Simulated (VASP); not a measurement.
# Excitons in the absorption of BN

Qingsongite (BN), cubic, space group F4̄3m (No. 216), with a = 3.615 Å. VASP solved the Bethe–Salpeter equation on G₀W₀ levels that start from PBE, with 3 filled and 4 empty bands. The dashed curve leaves the interaction of electron and hole out. All lines were widened by a Gaussian of 0.75 eV.

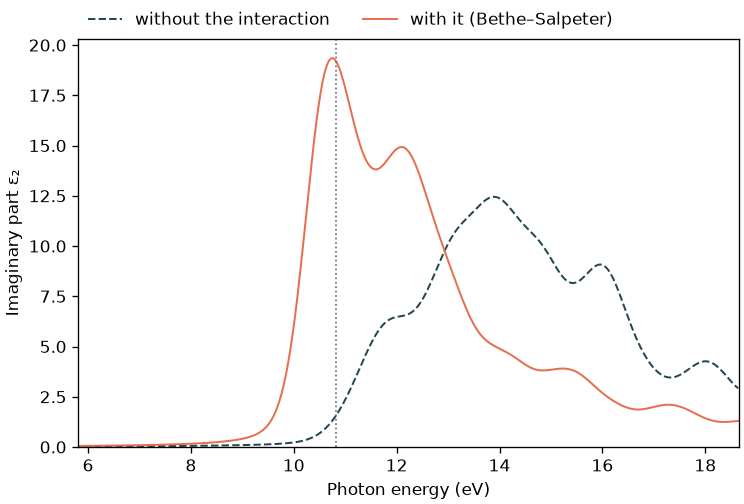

The dotted line marks the smallest vertical gap on the mesh, 10.81 eV. The run's lowest bright exciton lies at 10.35 eV, 0.46 eV below that gap: an electron and a hole bound to each other. The wide lines of the plot merge it with its neighbours. The interaction adds strength to the first part of the spectrum.

On a mesh of 10 × 10 × 10 k-points a binding energy isn't settled, but the trend is clear. Only the bands nearest the gap take part, so both curves lack strength, most of all at high energy.

Unless a measurement is named, the values are calculated.

Wall times in the study that this comes from, which may hold more runs than are used here (VASP, PBE, BN, 2 atoms, k-mesh 10×10×10, cutoff 450 eV), all on 8 MPI ranks of AMD EPYC 7R43 (Zen 3), shared host:

| run | bands | screening cutoff | runs | wall time |
| --- | --- | --- | --- | --- |
| SCF and bands | – | – | 1 | 3.2 s |
| empty bands | – | – | 1 | 3.2 s |
| ALGO = BSE | 32 | 100 eV | 2 | 3.7 to 15 min each |

Each time is that of one step. Some steps read the files of earlier runs, which need not all be listed here.
